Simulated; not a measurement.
# The band structure of SnO

A single layer of SnO with a rectangular cell, 2.3 Å from its lowest to its highest nuclei, with a = 5.015 Å and b = 3.367 Å in the plane. The bands below were calculated with the PBE functional (a plane-wave cutoff of 420 eV and 6 × 8 × 1 k-points). Dots are the computed points. Zero is the top of the valence band.

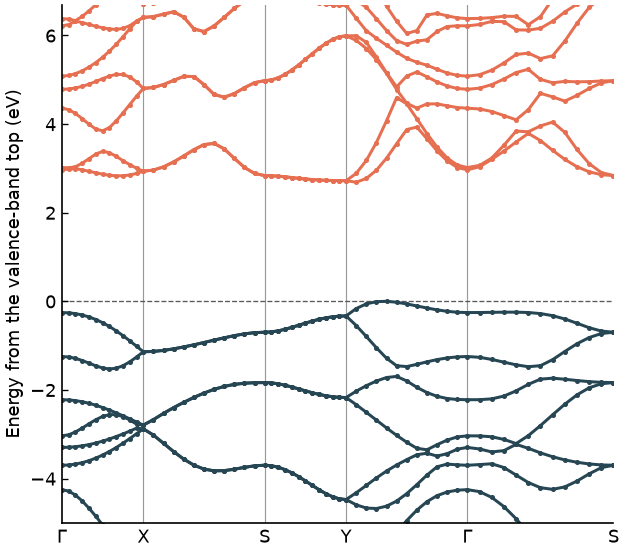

On the lines shown, the highest filled state is between Y and Γ (about 33 % of the way from Y), the lowest empty one between Y and Γ (about 8 % of the way from Y). That makes an indirect gap of 2.69 eV. Vertical transitions start at 2.83 eV, between Y and Γ (about 17 % of the way from Y). The uppermost set of filled bands, two in number, spans 1.5 eV on these lines. Gaps from PBE tend to fall short of measured ones, often by a third or more. Spin–orbit coupling is left out.

Run time: 11 s on 4 threads of Arm Neoverse V1, shared host (SCF and bands, PBE, SnO, 4 atoms, k-mesh 6×8×1, cutoff 420 eV).
